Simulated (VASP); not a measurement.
# YAlNi with SCAN: from relaxation to properties

Aim: relax YAlNi with SCAN, compute its properties on that cell and hold them against experiment. The steps: full relaxation (SCAN), density, ELF and potential (SCAN), band structure (SCAN), density of states (SCAN), volume scan with SCAN and fit for SCAN. The start is a computed cell from the Materials Project.

Main program and level: VASP 6.6.1; SCAN, spin-polarised from a ferromagnetic start; plane waves and PAW (Y_sv, Al, Ni).

Experimental background.

“Influence of Anomalous Changes in the Crystal Structure on the Transport Properties of YbNi1−xCuxAl Series of Alloys” (2022, pmc:8911309) reports for YNiAl, hexagonal ZrNiAl type, by powder XRD, Rietveld (arc-melted nonmagnetic reference, 300 K): lattice constant a 7.0451 ± 0.0005 Å; lattice constant c 3.845 ± 0.0003 Å.

### Step 1. The structure

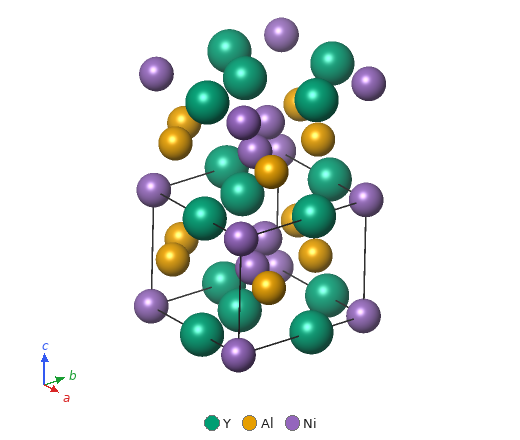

The cell as given, slightly off an axis (yttrium teal, aluminium orange, nickel purple). 1×1×2 cells are drawn. Some periodic images of atoms are drawn too.

As a file:

```xyz
9
Lattice="6.9380 0.0000 0.0000 -3.4690 6.0085 0.0000 0.0000 0.0000 3.8879" Properties=species:S:1:pos:R:3 pbc="T T T"
Y    -2.0226    3.5032    0.0000
Y     4.0451    0.0000    0.0000
Y     1.4464    2.5053    0.0000
Al    1.6134    0.0000    1.9439
Al    2.6623    4.6112    1.9439
Al   -0.8067    1.3972    1.9439
Ni    3.4690    2.0028    1.9439
Ni    0.0000    0.0000    0.0000
Ni    0.0000    4.0056    1.9439
```

### Step 2. Full relaxation (SCAN)

Properties are meant for the cell that this level of theory prefers, so cell and atoms are relaxed first (ISIF = 3) until forces and stress are small; EDIFFG sets the threshold. SCAN adds the kinetic-energy density; it is numerically more delicate than r2SCAN.

INCAR reads:

```
SYSTEM = YAlNi
PREC = Accurate
ENCUT = 400
EDIFF = 1E-06
NELM = 100
ISMEAR = 1
SIGMA = 0.2
LREAL = .FALSE.
ALGO = Normal
METAGGA = SCAN
LASPH = .TRUE.
NBANDS = 51
ISPIN = 2
MAGMOM = 0 0 0 0 0 0 1 1 1
LMAXMIX = 4
LORBIT = 11
LWAVE = .FALSE.
LCHARG = .FALSE.
KPAR = 8
IBRION = 2
NSW = 60
ISIF = 3
EDIFFG = -0.01
```

POSCAR reads:

```
YAlNi
1.0
    6.9379733548      0.0000000000      0.0000000000
   -3.4689866774      6.0084611760      0.0000000000
    0.0000000000      0.0000000000      3.8878894400
Y Al Ni
3 3 3
Direct
    0.0000000000      0.5830395100      0.0000000000
    0.5830395100      0.0000000000      0.0000000000
    0.4169604900      0.4169604900      0.0000000000
    0.2325446600      0.0000000000      0.5000000000
    0.7674553400      0.7674553400      0.5000000000
    0.0000000000      0.2325446600      0.5000000000
    0.6666666700      0.3333333300      0.5000000000
    0.0000000000      0.0000000000      0.0000000000
    0.3333333300      0.6666666700      0.5000000000
```

KPOINTS reads:

```
Automatic mesh
0
Gamma
4 4 6
0 0 0
```

The projector-augmented-wave data sets are Y_sv, Al and Ni (PBE family, release 64).

On the command line:

```console
$ mpirun -np 8 vasp_std
```

Log:

```text
[banner, memory and clock lines left out]
running    8 mpi-ranks, on    1 nodes
 distrk:  each k-point on    1 cores,    8 groups
 distr:  one band on    1 cores,    1 groups

 POSCAR found type information on POSCAR Y AlNi
 POSCAR found :  3 types and       9 ions
|                                                                             |
|           W    W    AA    RRRRR   N    N  II  N    N   GGGG   !!!           |
|           W    W   A  A   R    R  NN   N  II  NN   N  G    G  !!!           |
|           W    W  A    A  R    R  N N  N  II  N N  N  G       !!!           |
|           W WW W  AAAAAA  RRRRR   N  N N  II  N  N N  G  GGG   !            |
|           WW  WW  A    A  R   R   N   NN  II  N   NN  G    G                |
|           W    W  A    A  R    R  N    N  II  N    N   GGGG   !!!           |
|                                                                             |
|     For optimal performance we recommend to set                             |
|       NCORE = 2 up to number-of-cores-per-socket                            |
|     NCORE specifies how many cores store one orbital (NPAR=cpu/NCORE).      |
|     This setting can greatly improve the performance of VASP for DFT.       |
|     The default, NCORE=1 might be grossly inefficient on modern             |
|     multi-core architectures or massively parallel machines. Do your        |
|     Unfortunately you need to use the default for GW and RPA                |
|     calculations (for HF NCORE is supported but not extensively tested      |
|     yet).                                                                   |
|                                                                             |

|                                                                             |
|               ----> ADVICE to this user running VASP <----                  |
|                                                                             |
|     You enforced a specific xc type in the INCAR file but a different       |
|     [... a line on the potential file left out ...]
|     I HOPE YOU KNOW WHAT YOU ARE DOING!                                     |
|                                                                             |

 LDA part: xc-table for (None), standard interpolation
 POSCAR, INCAR and KPOINTS ok, starting setup
 FFT: planning ... GRIDC
 FFT: planning ... GRID_SOFT
 FFT: planning ... GRID
 WAVECAR not read
 entering main loop
       N       E                     dE             d eps       ncg     rms          rms(c)
DAV:   1     0.373416776145E+03    0.37342E+03   -0.26513E+04  3264   0.123E+03
DAV:   2    -0.126690608257E+03   -0.50011E+03   -0.47960E+03  3297   0.347E+02
DAV:   3    -0.173095524581E+03   -0.46405E+02   -0.44052E+02  4524   0.102E+02
DAV:   4    -0.180051808296E+03   -0.69563E+01   -0.67961E+01  5936   0.273E+01
DAV:   5    -0.180224320077E+03   -0.17251E+00   -0.17223E+00  4416   0.473E+00    0.710E+01
DAV:   6    -0.184582223550E+03   -0.43579E+01   -0.17188E+02  4188   0.135E+02    0.498E+01
DAV:   7    -0.160636417428E+03    0.23946E+02   -0.90878E+01  4365   0.869E+01    0.301E+01
DAV:   8    -0.164404730166E+03   -0.37683E+01   -0.15598E+01  5069   0.385E+01    0.336E+01
DAV:   9    -0.162292920649E+03    0.21118E+01   -0.15631E+01  4759   0.448E+01    0.214E+01
DAV:  10    -0.161120287332E+03    0.11726E+01   -0.13247E+01  4312   0.250E+01    0.953E+00
DAV:  11    -0.161040894956E+03    0.79392E-01   -0.89009E-01  3627   0.646E+00    0.735E+00
DAV:  12    -0.160977700189E+03    0.63195E-01   -0.15093E-01  4435   0.283E+00    0.496E+00
DAV:  13    -0.160890294146E+03    0.87406E-01   -0.92381E-02  4645   0.274E+00    0.278E+00
DAV:  14    -0.160851794740E+03    0.38499E-01   -0.10597E-01  4714   0.297E+00    0.559E-01
DAV:  15    -0.160857691937E+03   -0.58972E-02   -0.26279E-02  3585   0.104E+00    0.779E-01
DAV:  16    -0.160856088105E+03    0.16038E-02   -0.79766E-03  4572   0.752E-01    0.287E-01
DAV:  17    -0.160856841359E+03   -0.75325E-03   -0.43075E-03  3545   0.358E-01    0.118E-01
DAV:  18    -0.160856901507E+03   -0.60148E-04   -0.90831E-04  4029   0.173E-01    0.480E-02
DAV:  19    -0.160856957749E+03   -0.56242E-04   -0.25218E-04  3559   0.844E-02    0.379E-02
DAV:  20    -0.160857004824E+03   -0.47074E-04   -0.11413E-04  3842   0.587E-02    0.397E-02
DAV:  21    -0.160856980202E+03    0.24621E-04   -0.99812E-05  4351   0.745E-02    0.197E-02
DAV:  22    -0.160856985189E+03   -0.49872E-05   -0.18059E-05  3781   0.313E-02    0.496E-03
DAV:  23    -0.160856982946E+03    0.22430E-05   -0.63980E-06  3297   0.137E-02    0.333E-03
DAV:  24    -0.160856983589E+03   -0.64229E-06   -0.62640E-06  3294   0.123E-02
   1 F= -.16085698E+03 E0= -.16085235E+03  d E =-.160857E+03  mag=    -0.0039
 curvature:   0.00 expect dE= 0.000E+00 dE for cont linesearch  0.000E+00
 trial: gam= 0.00000 g(F)=  0.237E-02 g(S)=  0.247E-01 ort = 0.000E+00 (trialstep = 0.100E+01)
 search vector abs. value=  0.271E-01
 bond charge predicted
       N       E                     dE             d eps       ncg     rms          rms(c)
DAV:   1    -0.161243489478E+03   -0.38651E+00   -0.41796E+00  3818   0.167E+01    0.775E+00
DAV:   2    -0.163124311215E+03   -0.18808E+01   -0.13459E+01  4168   0.365E+01    0.143E+01
DAV:   3    -0.160862040558E+03    0.22623E+01   -0.53259E+00  4112   0.269E+01    0.247E+00
DAV:   4    -0.160878244377E+03   -0.16204E-01   -0.47433E-01  3588   0.307E+00    0.877E-01
DAV:   5    -0.160868440820E+03    0.98036E-02   -0.66568E-02  5712   0.151E+00    0.109E+00
DAV:   6    -0.160870960119E+03   -0.25193E-02   -0.22821E-02  4522   0.285E+00    0.115E+00
DAV:   7    -0.160866832942E+03    0.41272E-02   -0.99388E-03  4897   0.196E+00    0.844E-01
DAV:   8    -0.160867092556E+03   -0.25961E-03   -0.31778E-03  5752   0.311E-01    0.490E-01
DAV:   9    -0.160866928155E+03    0.16440E-03   -0.91297E-04  4674   0.351E-01    0.209E-01
DAV:  10    -0.160867155234E+03   -0.22708E-03   -0.28513E-04  4528   0.118E-01    0.524E-02
DAV:  11    -0.160867175352E+03   -0.20118E-04   -0.20902E-05  4358   0.284E-02    0.336E-02
DAV:  12    -0.160867180620E+03   -0.52678E-05   -0.59406E-06  3983   0.182E-02    0.312E-02
DAV:  13    -0.160867196451E+03   -0.15831E-04   -0.23792E-06  2897   0.102E-02    0.110E-02
DAV:  14    -0.160867185929E+03    0.10522E-04   -0.67114E-07  1905   0.564E-03    0.746E-03
DAV:  15    -0.160867179317E+03    0.66123E-05   -0.27570E-07  1830   0.348E-03    0.579E-03
DAV:  16    -0.160867172439E+03    0.68776E-05   -0.31300E-07  1815   0.422E-03    0.289E-03
DAV:  17    -0.160867171135E+03    0.13046E-05   -0.17343E-07  1788   0.260E-03    0.138E-03
DAV:  18    -0.160867170447E+03    0.68736E-06   -0.77671E-08  1785   0.175E-03
   2 F= -.16086717E+03 E0= -.16086192E+03  d E =-.101869E-01  mag=    -0.0060
[... from here on, the cycles between the ionic steps are left out ...]
   3 F= -.16086801E+03 E0= -.16086297E+03  d E =-.110225E-01  mag=    -0.0059
   4 F= -.16086796E+03 E0= -.16086297E+03  d E =-.109810E-01  mag=    -0.0063
   5 F= -.16087107E+03 E0= -.16086561E+03  d E =-.310251E-02  mag=    -0.0091
   6 F= -.16087129E+03 E0= -.16086560E+03  d E =-.332930E-02  mag=    -0.0125
   7 F= -.16087129E+03 E0= -.16086558E+03  d E =-.332396E-02  mag=    -0.0146
   8 F= -.16087160E+03 E0= -.16086589E+03  d E =-.315035E-03  mag=    -0.0179
   9 F= -.16087165E+03 E0= -.16086593E+03  d E =-.363725E-03  mag=    -0.0204
 curvature:  -0.39 expect dE=-0.273E-04 dE for cont linesearch -0.247E-04
 ZBRENT: increasing intervall
 opt :   1.7080  next Energy=  -160.871705 (dE=-0.417E-03)
 bond charge predicted
       N       E                     dE             d eps       ncg     rms          rms(c)
DAV:   1    -0.160871713784E+03   -0.60720E-04   -0.37737E-03  3264   0.325E-01    0.581E-02
DAV:   2    -0.160871809143E+03   -0.95359E-04   -0.59286E-04  4195   0.240E-01    0.771E-02
DAV:   3    -0.160871757127E+03    0.52016E-04   -0.22806E-04  4439   0.183E-01    0.290E-02
DAV:   4    -0.160871736111E+03    0.21016E-04   -0.47170E-05  4504   0.103E-01    0.252E-02
DAV:   5    -0.160871738409E+03   -0.22983E-05   -0.26223E-05  4324   0.975E-02    0.147E-02
DAV:   6    -0.160871735742E+03    0.26673E-05   -0.84211E-06  4320   0.446E-02    0.545E-03
DAV:   7    -0.160871738491E+03   -0.27490E-05   -0.80928E-06  3174   0.140E-02    0.206E-03
DAV:   8    -0.160871739902E+03   -0.14114E-05   -0.40351E-06  3228   0.980E-03    0.180E-03
DAV:   9    -0.160871740344E+03   -0.44188E-06   -0.16981E-06  2744   0.644E-03
  10 F= -.16087174E+03 E0= -.16086602E+03  d E =-.451793E-03  mag=    -0.0238
 curvature:  -0.84 expect dE=-0.203E-04 dE for cont linesearch -0.170E-04
 trial: gam=-0.19777 g(F)=  0.197E-04 g(S)=  0.435E-05 ort = 0.784E-04 (trialstep = 0.117E+01)
 search vector abs. value=  0.492E-05
 reached required accuracy - stopping structural energy minimisation
```

The job ended after 12 min (8 MPI ranks of AMD EPYC 9R45, shared host; peak memory 3.4 GiB; 88 min of CPU time).

Lines that name or quote the potential files are left out of all logs, and their timing lines are given in words.

OUTCAR, selected parts (step 2):

```text
ion  position               nearest neighbor table
   1  0.000  0.583  0.000-   9 2.85   9 2.85   7 2.85   7 2.85   8 2.89   6 3.11   6 3.11   4 3.18
                             4 3.18   5 3.18   5 3.18   2 3.61   2 3.61   3 3.61   3 3.61
   2  0.583  0.000  0.000-   7 2.85   7 2.85   9 2.85   9 2.85   8 2.89   4 3.11   4 3.11   5 3.18
                             6 3.18   5 3.18   6 3.18   1 3.61   3 3.61   3 3.61   1 3.61
   3  0.417  0.417  0.000-   9 2.85   9 2.85   7 2.85   7 2.85   8 2.89   5 3.11   5 3.11   4 3.18
                             4 3.18   6 3.18   6 3.18   2 3.61   2 3.61   1 3.61   1 3.61
   4  0.233  0.000  0.500-   8 2.53   8 2.53   9 2.73   7 2.73   5 2.79   6 2.79   2 3.11   2 3.11
                             1 3.18   3 3.18   3 3.18   1 3.18
   5  0.767  0.767  0.500-   8 2.53   8 2.53   7 2.73   9 2.73   6 2.79   4 2.79   3 3.11   3 3.11
                             2 3.18   2 3.18   1 3.18   1 3.18
   6  0.000  0.233  0.500-   8 2.53   8 2.53   7 2.73   9 2.73   5 2.79   4 2.79   1 3.11   1 3.11
                             2 3.18   2 3.18   3 3.18   3 3.18
   7  0.667  0.333  0.500-   6 2.73   4 2.73   5 2.73   2 2.85   2 2.85   1 2.85   1 2.85   3 2.85
                             3 2.85
   8  0.000  0.000  0.000-   5 2.53   6 2.53   5 2.53   6 2.53   4 2.53   4 2.53   1 2.89   3 2.89
                             2 2.89
   9  0.333  0.667  0.500-   4 2.73   6 2.73   5 2.73   1 2.85   1 2.85   2 2.85   2 2.85   3 2.85
                             3 2.85

  LATTYP: Found a hexagonal cell.
 ALAT       =     6.9379733548
 C/A-ratio  =     0.5603782605

 Subroutine GETGRP returns: Found 12 space group operations
 (whereof 12 operations were pure point group operations)

The static configuration has the point symmetry D_3h.

 Found     16 irreducible k-points:

   k-points           NKPTS =     16   k-points in BZ     NKDIM =     16   number of bands    NBANDS=     51

   dimension x,y,z NGX =    48 NGY =   48 NGZ =   28
   dimension x,y,z NGXF=    96 NGYF=   96 NGZF=   56

   ENCUT  =  400.0 eV  29.40 Ry    5.42 a.u.  11.31 11.31  6.34*2*pi/ulx,y,z

   NELECT =      72.0000    total number of electrons

 k-points in reciprocal lattice and weights: Automatic mesh
   0.00000000  0.00000000  0.00000000       0.010
   0.25000000  0.00000000  0.00000000       0.062
   0.50000000  0.00000000  0.00000000       0.031
   0.25000000  0.25000000  0.00000000       0.062
   0.00000000  0.00000000  0.16666667       0.021
   0.25000000  0.00000000  0.16666667       0.125
   0.50000000  0.00000000  0.16666667       0.062
   0.25000000  0.25000000  0.16666667       0.125
   0.00000000  0.00000000  0.33333333       0.021
[...]
0.50000000  0.00000000  0.50000000       0.031
   0.25000000  0.25000000  0.50000000       0.062

 average (electrostatic) potential at core
       1 -38.2399       2 -38.2399       3 -38.2399       4 -76.5885       5 -76.5885
       6 -76.5885       7 -90.2903       8 -90.3021       9 -90.2903

 E-fermi :   6.1105

 spin component 1
 k-point     1 :       0.0000    0.0000    0.0000
  band No.  band energies     occupation
    ...
     30       4.3195      1.00000
     31       4.6518      1.00000
     32       4.6519      1.00000
     33       4.7071      1.00000
     34       4.7072      1.00000
     35       7.0144     -0.00000
     36       7.0215     -0.00000
     37       7.2838     -0.00000
     38       7.2838     -0.00000
     39       7.3145     -0.00000
    ...

 k-point     2 :       0.2500    0.0000    0.0000
  band No.  band energies     occupation
    ...
     30       4.3712      1.00000
     31       4.4303      1.00000
     32       4.5104      1.00000
     33       5.1759      1.00000
     34       5.3795      1.00000
     35       6.4134     -0.02701
     36       6.6732     -0.00026
     37       7.0078     -0.00000
     38       7.1123     -0.00000
     39       7.3823     -0.00000
    ...

 k-point     3 :       0.5000    0.0000    0.0000
  band No.  band energies     occupation
    ...
     30       4.2879      1.00000
     31       4.3733      1.00000
     32       4.7063      1.00000
     33       5.3908      1.00000
     34       6.0755      0.64578
     35       6.2073      0.13889
     36       6.4550     -0.01759
     37       6.4644     -0.01563
     38       7.1605     -0.00000
     39       7.3117     -0.00000
    ...

 k-point     4 :       0.2500    0.2500    0.0000
  band No.  band energies     occupation
    ...
     30       4.2649      1.00000
     31       4.2954      1.00000
     32       4.6854      1.00000
     33       5.1217      1.00000
     34       6.0736      0.65320
     35       6.2314      0.07809
     36       6.4640     -0.01571
     37       6.7592     -0.00002
     38       7.3147     -0.00000
     39       7.3492     -0.00000
    ...

 k-point     5 :       0.0000    0.0000    0.1667
  band No.  band energies     occupation
    ...
     31       4.7183      1.00000
     32       4.7184      1.00000
     33       4.7613      1.00000
     34       4.7614      1.00000
     35       5.4512      1.00002
     36       6.9789     -0.00000
     37       6.9789     -0.00000
     38       7.0917     -0.00000
     39       7.3629     -0.00000
     40       7.9958     -0.00000
    ...

 k-point     6 :       0.2500    0.0000    0.1667
  band No.  band energies     occupation
    ...
     31       4.4557      1.00000
     32       4.4652      1.00000
     33       5.2683      1.00000
     34       5.4164      1.00001
     35       5.4649      1.00002
     36       6.1849      0.20815
     37       6.6137     -0.00108
     38       7.0897     -0.00000
     39       7.2180     -0.00000
     40       7.6241     -0.00000
    ...

  Total        0.0031532      0.0031532     -0.0281260      0.0000000     -0.0000000     -0.0000000
  in kB        0.0314778      0.0314778     -0.2807782      0.0000000     -0.0000000     -0.0000000
  external PRESSURE =      -0.0726075 kB  Pullay stress =       0.0000000 kB

  energy-cutoff  :      400.00
  volume of cell :      160.49
      direct lattice vectors                 reciprocal lattice vectors
     6.951487742  0.000000000  0.000000000     0.143854098  0.083054202  0.000000000
    -3.475743871  6.020164979 -0.000000000    -0.000000000  0.166108405  0.000000000
    -0.000000000 -0.000000000  3.835034820    -0.000000000  0.000000000  0.260753825

 POSITION                                       TOTAL-FORCE (eV/Angst)
 -----------------------------------------------------------------------------------
     -2.02563      3.50850     -0.00000        -0.004578      0.007928     -0.000000
      4.05127      0.00000      0.00000         0.009155      0.000000     -0.000000
      1.45011      2.51167     -0.00000        -0.004578     -0.007928      0.000000
      1.62606      0.00000      1.91752        -0.007209      0.000000      0.000000
      2.66271      4.61195      1.91752         0.003604      0.006243     -0.000000
     -0.81303      1.40821      1.91752         0.003604     -0.006243      0.000000
      3.47574      2.00672      1.91752        -0.000000      0.000000     -0.000000
      0.00000      0.00000     -0.00000        -0.000000      0.000000     -0.000000
     -0.00000      4.01344      1.91752         0.000000      0.000000     -0.000000
 -----------------------------------------------------------------------------------
    total drift:                               -0.000102     -0.000177      0.000005

  FREE ENERGIE OF THE ION-ELECTRON SYSTEM (eV)
  ---------------------------------------------------
  free  energy   TOTEN  =      -160.8717403439 eV

  energy  without entropy=     -160.8545785795  energy(sigma->0) =     -160.86601976

 reached required accuracy - stopping structural energy minimisation

 total charge
# of ion       s       p       d       f       tot
--------------------------------------------------
    1        2.228   6.410   1.008   0.041   9.686
    2        2.228   6.410   1.008   0.041   9.686
    3        2.228   6.410   1.008   0.041   9.686
    4        0.432   0.399   0.000   0.000   0.831
    5        0.432   0.399   0.000   0.000   0.831
    6        0.432   0.399   0.000   0.000   0.831
    7        0.595   0.377   8.388   0.000   9.360
    8        0.567   0.517   8.402   0.000   9.486
    9        0.595   0.377   8.388   0.000   9.360
--------------------------------------------------
tot          9.736  21.698  28.200   0.124  59.758

 magnetization (x)
# of ion       s       p       d       f       tot
--------------------------------------------------
    1       -0.000  -0.001  -0.002  -0.000  -0.002
    2       -0.000  -0.001  -0.002  -0.000  -0.002
    3       -0.000  -0.001  -0.002  -0.000  -0.002
    4       -0.000  -0.000   0.000   0.000  -0.000
    5       -0.000  -0.000   0.000   0.000  -0.000
    6       -0.000  -0.000   0.000   0.000  -0.000
    7        0.000  -0.001  -0.000   0.000  -0.002
    8       -0.001   0.001  -0.005   0.000  -0.006
    9        0.000  -0.001  -0.000   0.000  -0.002
--------------------------------------------------
tot         -0.000  -0.005  -0.011  -0.000  -0.017

[... 6 further parts left out ...]
```

The moments of the start collapse, so the state is non-magnetic; other starts or orders were not tried. The k-mesh is coarse for a metal. The PAW data sets were made with PBE, which is usual practice but a small mismatch for other functionals. The run keeps the 12 symmetry operations of its start, so it cannot find a distortion of lower symmetry.

(Part 1 of 6 ends here.)

[Lines on the potential files, build, host, timing and source positions are cut from VASP's logs without a mark.]

[Logs are printed without paths, hosts, clocks, repeated set-up lines and the standing remarks that a program may print on its own settings, such as how far it seeks lower states.]

[Hosts, paths, dates, database ids (printed as entryN), source tags and the programs' standing remarks are cut or masked in the printed files.]

[A measured line is paired with the nearest computed mode of its activity, which favours agreement.]

[In band tables of VASP the shares of atoms and orbitals are scaled to a sum of 1 inside the atoms' spheres.]
